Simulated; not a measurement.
# Run report: LiVO$_{2}$, single-point calculation

- system: LiVO$_{2}$ (4 atoms in the cell)
- method: DFT, PBE, plane waves, PAW, Ueff = 3.25 eV on V d, spin-polarised

The structure derives from an entry of the Crystallography Open Database. Some settings of this run were made unusual or wrong on purpose. Figures and captions count atoms from 1; the log counts them from 0 in places.

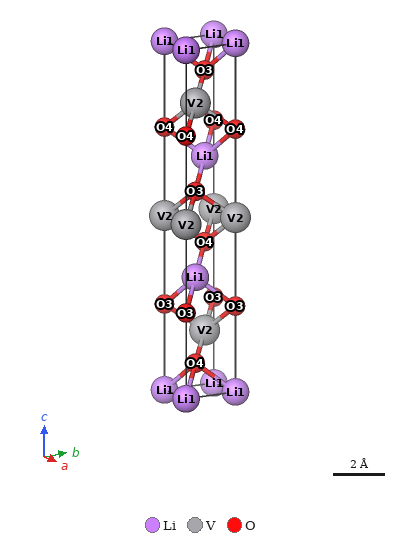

**Figure 1.** The structure (ball-and-stick view of the cell 3 times as large as that of the calculation, set on its symmetry axes, seen slightly off an axis; atoms are numbered from 1 in the order of the input). An atom can appear more than once, as a periodic image. Near neighbours in the periodic cell (some may lie outside the picture): Li has 6 O at 2.08 Å; V has 6 O at 2.02 Å; O has 3 Li at 2.08 Å and 3 V at 2.02 Å.

Outcome

| quantity | value |
| --- | --- |
| outcome | converged |
| space group (tolerance 0.01 Å) | R-3m (166) |
| electrons treated | 28 |
| free energy | −4255.0903 eV |
| Fermi energy | 11.897 eV |
| net moment of the cell | 1.55 μB |
| integrated absolute moment | 1.66 μB |
| pressure | 14.65 GPa |
| largest force (length of the vector) | 0.263 eV/Å |
| hardware | 4 threads of Arm Neoverse V1, 24 GiB of memory available, shared host |
| wall time | 51 s (CPU time 3.3 min) |
| peak memory | 1.6 GiB |

Diagnosis

This input holds a deliberate fault: a smearing of electronvolts (`scf.occupations`). So wide a smearing fills empty bands and washes out gaps and moments. The run converged all the same; its numbers are those of the faulty input and shouldn't be used.

Input
```yaml
crystal:
  lattice:
    - [1.454558949615, 0.8397900011123, 4.684339434503]
    - [-1.454558949615, 0.8397900011123, 4.684339434503]
    - [4.218357581594e-34, -1.679580002225, 4.684339434503]
  atoms:
    - { symbol: Li, position: [5.871099625521e-20, 5.871099625521e-20, 5.871099625521e-20] }
    - { symbol: V, position: [0.5, 0.5, 0.5], spin: 2.0 }
    - { symbol: O, position: [0.2462385344932, 0.2462385344932, 0.2462385344932] }
    - { symbol: O, position: [0.7537614655068, 0.7537614655068, 0.7537614655068] }
basis:
  ecutwfc: 420
  ecutrho_ratio: 4
kpoints:
  mp_grid: { grid: [10, 10, 10] }
hamiltonian:
  xc: pbe
  hubbard: { sites: [{ species: V, l: d, u_eff: 3.25 }] }
scf:
  occupations: { method: fermi_dirac, width: 1.0 }
  max_iter: 80
output:
  forces: true
  stress: true
magnetization:
  spin_polarized: true
```

Launch command:
```bash
dft run input.yaml --threads 4 --pin off --max-ram 8192MiB --backend cpu --events-out ev --progress --plain --runs-dir out
```

Output
```
basis.fft_grid_basis auto: the FFT boxes are laid along the combinations [[1, 0, -1], [0, 1, -1], [0, 0, 1]] of the cell's own vectors, 2.909, 2.909 and 4.976 Å long. The dense box has 20×20×36 points. Along the cell's own vectors, as sized, it would have 36×36×36, 3.24 times as many. Of the 12 symmetry operations that the crystal satisfies within crystal.symmetry.tolerance (time reversal apart; of a slab, those that keep its plane) the dense box along the cell's own vectors carries 12, and the one as laid loses 8 of those. basis.fft_grid_basis: typed keeps the cell's own vectors: state it where this run's energies or levels are differenced outside the engine with another run's, or held beside a run that keeps those vectors.
Li: projections on atomic orbitals take those of the free atom 1s2 2s1, of charge +0.00 (hamiltonian.pseudopotentials.projection_atoms); the dataset's partial waves leave at most 8.9e-11 of an orbital's norm unspanned inside its sphere
V: projections on atomic orbitals take those of the free atom [Ne] 3s2 3p6 3d3 4s2, of charge +0.00 (hamiltonian.pseudopotentials.projection_atoms); the dataset's partial waves leave at most 5.8e-7 of an orbital's norm unspanned inside its sphere
O: projections on atomic orbitals take those of the free atom [He] 2s2 2p4, of charge +0.00 (hamiltonian.pseudopotentials.projection_atoms); the dataset's partial waves leave at most 1.9e-8 of an orbital's norm unspanned inside its sphere
band count auto-derived: 24 (N_el = 28.0; filled up to band 14; 19 by the electrons, moments and atoms)
Engine: dft, aarch64-unknown-linux-gnu
Pseudopotentials: kind: paw
Pseudopotential: Li, paw, valence charge 3, recommended cutoff 420 eV (normal), Li.paw
Pseudopotential: V, paw, valence charge 13, recommended cutoff 420 eV (normal), V.paw
Pseudopotential: O, paw, valence charge 6, recommended cutoff 420 eV (normal), O.paw
Functional definition: PBE
  parameter kappa = 0.804
  parameter beta = 0.06672455060314922
  exchange = pbe_x(kappa = kappa, mu = beta*pi^2/3)
  correlation = pbe_c(beta = beta)
Crystal: 4 atoms, lattice volume = 34.332 Å³
Basis set: ecut = 420 eV, 669 PW (Γ), FFT grids on a1−a3, a2−a3, a3, exchange–correlation on 40×40×72 points (8 copies of the dense FFT grid, shifted against one another)
Bands: 24, of which v1, the nominal top of the filled ones, is band 14 counted from 1 (13 counted from 0)
Symmetry: 12 space group operations
Space group: R-3m (ITA 166), of the structure as read, at distance tolerance 3.3e-5 Å
Magnetic group: BNS 166.97 (UNI 1327), of the structure as read, at distance tolerance 3.3e-5 Å
k-points: 116 of 1000
Non-local potential: Li, projectors of the file, l = 0: 3, l = 1: 2, l = 2: 1
Non-local potential: V, projectors of the file, l = 0: 3, l = 1: 2, l = 2: 3, l = 3: 1
Non-local potential: O, projectors of the file, l = 0: 2, l = 1: 2, l = 2: 1
PAW form: soft (Blöchl's): semilocal exchange-correlation on the pseudo side does not see the compensation charge
PAW one-centre angular grid: Li, 110 points (default); XC on 64 Gauss nodes
PAW one-centre angular grid: V, 590 points (default); XC on 64 Gauss nodes
PAW one-centre angular grid: O, 110 points (default); XC on 64 Gauss nodes
Initial density: superposition of atomic densities (chi_scale 0.1, normalization cell, long waves kept (reshape's long-wave potential 0.06 eV rms))
Starting moments: Σ|m| = 2 μB on 1 of 4 sites
Initial wavefunctions: pseudopotential atomic-orbital guess
Functional: x = pbe(κ = 0.804, μ = 0.2195149727645171), c = pbe(β = 0.06672455060314922)
SCF iter   1: F=—  HF=-4255.626480 eV  |F-HF|=—  |Δ(HF+E_count)|=         —  Δρ=7.37e-2 (↑7.02e-2 ↓7.37e-2)  dr2=7.59e0  dr2_m=8.00e-2  M=1.678 μB ∫|m|=2.016 μB  β_m=0.30  ethr=3.10e-3  ⟨swp⟩=5.0  Hψ=20622  notcnv=0
preconditioner: auto → none  [metal: Δε(μ)=0.004 eV  Ē_g=15.471 eV  σ=1.000 eV  W_gap=0.00  n_scr=8 (ndim 8)  ℏωp=26.9 eV  f_vac=0.000  D(μ)=1.51/eV (n_scr^D=16)  sad-step TF]
SCF iter   2: F=—  HF=-4254.868725 eV  |F-HF|=—  |Δ(HF+E_count)|=   7.58e-1  Δρ=3.47e-2 (↑2.02e-2 ↓3.47e-2)  dr2=6.24e-1  dr2_m=1.26e-1  M=1.558 μB ∫|m|=1.804 μB  β_m=0.30  ethr=3.10e-3  ⟨swp⟩=2.2  Hψ=11606  notcnv=0
SCF iter   3: F=—  HF=-4254.872923 eV  |F-HF|=—  |Δ(HF+E_count)|=   4.20e-3  Δρ=2.20e-2 (↑1.82e-2 ↓2.20e-2)  dr2=1.19e-1  dr2_m=9.18e-2  M=1.533 μB ∫|m|=1.756 μB  β_m=0.30  ethr=2.23e-3  ⟨swp⟩=1.1  Hψ=6591  notcnv=0
SCF iter   4: F=—  HF=-4254.958419 eV  |F-HF|=—  |Δ(HF+E_count)|=   8.55e-2  Δρ=1.67e-2 (↑1.67e-2 ↓1.39e-2)  dr2=1.51e-2  dr2_m=6.35e-2  M=1.516 μB ∫|m|=1.718 μB  β_m=0.30  ethr=4.26e-4  ⟨swp⟩=2.5  Hψ=9071  notcnv=0
SCF iter   5: F=—  HF=-4255.020605 eV  |F-HF|=—  |Δ(HF+E_count)|=   6.22e-2  Δρ=1.15e-2 (↑1.15e-2 ↓1.03e-2)  dr2=1.23e-3  dr2_m=3.70e-2  M=1.512 μB ∫|m|=1.697 μB  β_m=0.30  ethr=5.40e-5  ⟨swp⟩=2.0  Hψ=9744  notcnv=0
SCF iter   6: F=—  HF=-4255.045893 eV  |F-HF|=—  |Δ(HF+E_count)|=   2.53e-2  Δρ=9.08e-3 (↑9.08e-3 ↓7.79e-3)  dr2=7.38e-4  dr2_m=2.23e-2  M=1.510 μB ∫|m|=1.684 μB  β_m=0.30  ethr=4.38e-6  ⟨swp⟩=2.6  Hψ=9597  notcnv=0
SCF iter   7: F=—  HF=-4255.061771 eV  |F-HF|=—  |Δ(HF+E_count)|=   1.59e-2  Δρ=6.57e-3 (↑6.57e-3 ↓6.31e-3)  dr2=4.24e-5  dr2_m=1.30e-2  M=1.510 μB ∫|m|=1.675 μB  β_m=0.30  ethr=2.63e-6  ⟨swp⟩=2.2  Hψ=9208  notcnv=0
SCF iter   8: F=—  HF=-4255.071917 eV  |F-HF|=—  |Δ(HF+E_count)|=   1.01e-2  Δρ=5.25e-3 (↑5.25e-3 ↓4.79e-3)  dr2=4.02e-5  dr2_m=7.91e-3  M=1.511 μB ∫|m|=1.666 μB  β_m=0.30  ethr=1.51e-7  ⟨swp⟩=2.0  Hψ=10542  notcnv=0
Mixer restart at iter 8: flushing history
spin-set hold released at iteration 8 (site moments contracting): the magnetisation degrees of freedom join the quasi-Newton model from the next iteration; the mixer history was flushed
SCF iter   9: F=—  HF=-4255.078409 eV  |F-HF|=—  |Δ(HF+E_count)|=   6.49e-3  Δρ=4.07e-3 (↑4.07e-3 ↓3.69e-3)  dr2=3.33e-5  dr2_m=4.71e-3  M=1.512 μB ∫|m|=1.660 μB  β_m=0.62  ethr=1.44e-7  ⟨swp⟩=2.0  Hψ=10160  notcnv=0
SCF iter  10: F=—  HF=-4255.090002 eV  |F-HF|=—  |Δ(HF+E_count)|=   1.16e-2  Δρ=1.35e-3 (↑1.35e-3 ↓6.26e-4)  dr2=1.07e-3  dr2_m=1.28e-4  M=1.523 μB ∫|m|=1.639 μB  β_m=0.63  ethr=1.19e-7  ⟨swp⟩=2.6  Hψ=12649  notcnv=0
SCF iter  11: F=—  HF=-4255.090203 eV  |F-HF|=—  |Δ(HF+E_count)|=   2.02e-4  Δρ=1.18e-3 (↑1.18e-3 ↓8.75e-4)  dr2=9.83e-4  dr2_m=1.43e-4  M=1.528 μB ∫|m|=1.643 μB  β_m=0.59  ethr=1.19e-7  ⟨swp⟩=2.0  Hψ=10168  notcnv=0
SCF iter  12: F=—  HF=-4255.090156 eV  |F-HF|=—  |Δ(HF+E_count)|=   4.69e-5  Δρ=4.69e-4 (↑4.69e-4 ↓3.40e-4)  dr2=5.07e-5  dr2_m=4.23e-5  M=1.533 μB ∫|m|=1.644 μB  β_m=0.80  ethr=1.19e-7  ⟨swp⟩=2.0  Hψ=9930  notcnv=0
SCF iter  13: F=—  HF=-4255.090238 eV  |F-HF|=—  |Δ(HF+E_count)|=   8.12e-5  Δρ=2.42e-4 (↑2.42e-4 ↓1.06e-4)  dr2=7.91e-6  dr2_m=9.11e-6  M=1.540 μB ∫|m|=1.650 μB  β_m=0.90  ethr=1.19e-7  ⟨swp⟩=2.1  Hψ=8462  notcnv=0
SCF iter  14: F=—  HF=-4255.090260 eV  |F-HF|=—  |Δ(HF+E_count)|=   2.23e-5  Δρ=9.36e-5 (↑9.36e-5 ↓7.00e-5)  dr2=4.94e-6  dr2_m=5.86e-7  M=1.546 μB ∫|m|=1.656 μB  β_m=0.78  ethr=2.83e-8  ⟨swp⟩=2.0  Hψ=9559  notcnv=0
SCF iter  15: F=—  HF=-4255.090260 eV  |F-HF|=—  |Δ(HF+E_count)|=   1.22e-7  Δρ=2.80e-5 (↑1.95e-5 ↓2.80e-5)  dr2=1.14e-7  dr2_m=1.37e-7  M=1.547 μB ∫|m|=1.658 μB  β_m=0.87  ethr=1.76e-8  ⟨swp⟩=2.0  Hψ=8397  notcnv=0
SCF iter  16: F=—  HF=-4255.090260 eV  |F-HF|=—  |Δ(HF+E_count)|=   2.11e-7  Δρ=1.15e-5 (↑1.15e-5 ↓5.64e-6)  dr2=1.38e-7  dr2_m=4.04e-9  M=1.548 μB ∫|m|=1.659 μB  β_m=0.69  ethr=3.57e-10  ⟨swp⟩=3.8  Hψ=14926  notcnv=0
SCF iter  17: F=-4255.090260 eV  HF=-4255.090260 eV  |F-HF|=8.51e-10  |Δ(HF+E_count)|=   4.76e-8  Δρ=1.48e-6 (↑1.42e-6 ↓1.48e-6)  dr2=6.94e-11  dr2_m=6.34e-10  M=1.548 μB ∫|m|=1.659 μB  ethr=3.57e-10  ⟨swp⟩=2.0  Hψ=16903  notcnv=0
SCF 1 converged in 17 iterations: F = -4255.090260 eV  dr2 = 6.94e-11
  greatest PAW one-centre occupation: 1.000 electrons in one spin orbital (limit 2), on the Li atom at site 0 (counted from 0), in its partial waves of l = 0
Symmetry: 4 space group operations
k-points: 282 of 1000
Initial density: read from a saved state, or passed on in memory by an earlier SCF of this step, an earlier step, the calling program or the single point that the run made first
Starting moments: Σ|m| = 2 μB on 1 of 4 sites; this step starts from the density that it was given
SCF iter   1: F=—  HF=-4254.277451 eV  |F-HF|=—  |Δ(HF+E_count)|=         —  Δρ=4.04e-2 (↑4.04e-2 ↓1.79e-2)  dr2=1.71e-1  dr2_m=2.32e-1  M=1.096 μB ∫|m|=1.170 μB  ethr=3.57e-6  ⟨swp⟩=1.0  Hψ=85040  notcnv=0
preconditioner: auto → none  [metal: Δε(μ)=1.432 eV  Ē_g=16.146 eV  σ=1.000 eV  W_gap=0.33  n_scr=8 (ndim 8)  ℏωp=26.9 eV  f_vac=0.000  D(μ)=1.12/eV (n_scr^D=2)]
SCF iter   2: F=—  HF=-4255.052926 eV  |F-HF|=—  |Δ(HF+E_count)|=         —  Δρ=6.23e-3 (↑3.59e-3 ↓6.23e-3)  dr2=1.73e-2  dr2_m=3.60e-3  M=1.227 μB ∫|m|=1.295 μB  ethr=3.57e-6  ⟨swp⟩=1.0  Hψ=60571  notcnv=0
SCF iter   3: F=—  HF=-4255.090245 eV  |F-HF|=—  |Δ(HF+E_count)|=   3.73e-2  Δρ=9.33e-4 (↑9.33e-4 ↓2.84e-4)  dr2=3.48e-4  dr2_m=7.76e-5  M=1.561 μB ∫|m|=1.675 μB  ethr=3.57e-6  ⟨swp⟩=1.0  Hψ=36377  notcnv=0
SCF iter   4: F=—  HF=-4255.090260 eV  |F-HF|=—  |Δ(HF+E_count)|=   1.48e-5  Δρ=1.25e-5 (↑1.25e-5 ↓7.06e-6)  dr2=4.96e-8  dr2_m=6.44e-9  M=1.548 μB ∫|m|=1.659 μB  ethr=3.57e-10  ⟨swp⟩=2.0  Hψ=36305  notcnv=0
SCF iter   5: F=-4255.090260 eV  HF=-4255.090260 eV  |F-HF|=3.95e-10  |Δ(HF+E_count)|=   7.12e-9  Δρ=1.02e-6 (↑8.11e-7 ↓1.02e-6)  dr2=3.84e-10  dr2_m=1.60e-11  M=1.548 μB ∫|m|=1.659 μB  ethr=1.77e-10  ⟨swp⟩=1.0  Hψ=38451  notcnv=0
SCF iter   6: F=-4255.090260 eV  HF=-4255.090260 eV  |F-HF|=3.94e-10  |Δ(HF+E_count)|=  9.09e-13  Δρ=1.02e-6 (↑8.12e-7 ↓1.02e-6)  dr2=3.84e-10  dr2_m=1.60e-11  M=1.548 μB ∫|m|=1.659 μB  ethr=1.37e-12  ⟨swp⟩=1.0  Hψ=48171  notcnv=0
SCF 2 converged in 6 iterations: F = -4255.090260 eV  dr2 = 3.84e-10
an SCF from another whole filling of 1 corrected shell (1 electron), with 8 of the crystal's symmetry operations given up (282 k-points in place of 116), reached no lower state that the run goes on to. This is no proof of a minimum. Whole fillings of corrected shells: 1 of 1 tried, 0 with no close
SCF converged after 17 iterations
Magnetization: 1.5481 μB (14.7740 up, 13.2260 down)
Absolute magnetization: 1.6589 μB (∫|ρ↑−ρ↓|, with the PAW one-centre terms)
Spin contamination: 0.0313 ħ² per cell (⟨S²⟩ above its minimum at these occupations)
Per-site moments (μB) at R_I (Å): [(-0.0013250250170420532, 0.8572688756120033), (1.2330255717329752, 0.8323321868661747), (-0.021032094770630956, 0.8323321868661752), (-0.021032094770630984, 0.8323321868661747)]
Free energy (F): -4255.090260 eV
Harris-Foulkes:  -4255.090260 eV  (|F-HF|=8.51e-10)
Internal energy: -4251.302210 eV  (E = F + TS)
E sigma→0 (E₀):  -4253.196235 eV
Entropy (-TS):   -3.788050 eV (-947.013 meV/atom)
Fermi energy:    11.897226 eV
--- Per-component energies (eV) ---
  E_band       = -259.165180
  E_kinetic    = 712.981026
  E_local      = -1935.175597  (includes V_loc(G=0)·N_el)
  E_nonlocal   = 19.369383
  E_hartree    = 797.582112
  E_xc         = -290.073212
  E_vxc        = -369.316827  (∫ρ·V_xc dr)
  E_hubbard    = 2.973284  (on-site DFT+U / exact-exchange correction)
  E_vhub       = 0.339095  (the Hubbard potential's part of the band-sum identity)
  E_paw        = -1450.927015  (= ΣΔE_a)
  E_vpaw       = -282.531769  (= ΣTr[D̂ρ^β])
  E_aug_tail   = 0.005299  (compensation charges beyond the density's cutoff)
  E_ewald      = -2108.037491
  E_smearing   = -3.788050  (= −TS)
  E_closure    = 0.000000  (closes the sum)
  Σ components = -4255.090260   (vs F -4255.090260, Δ=0.00e0)
--- Forces (eV/Å), atoms counted from 1 ---
  atom   1  Li    -0.00000000     0.00000000     0.00000000
  atom   2  V     -0.00000000     0.00000000    -0.00000000
  atom   3  O      0.00000000    -0.00000000     0.26267043
  atom   4  O     -0.00000000     0.00000000    -0.26267043
  max |Σ_I F_I| component: 2.31e-18 eV/Å
--- Stress (GPa, compression-positive) ---
       14.518784       0.000000       0.000000
        0.000000      14.518784      -0.000000
        0.000000      -0.000000      14.897490
  P = ⅓ Tr σ = 14.6450 GPa (146.450 kbar)
Occupation matrices written to [file]
```
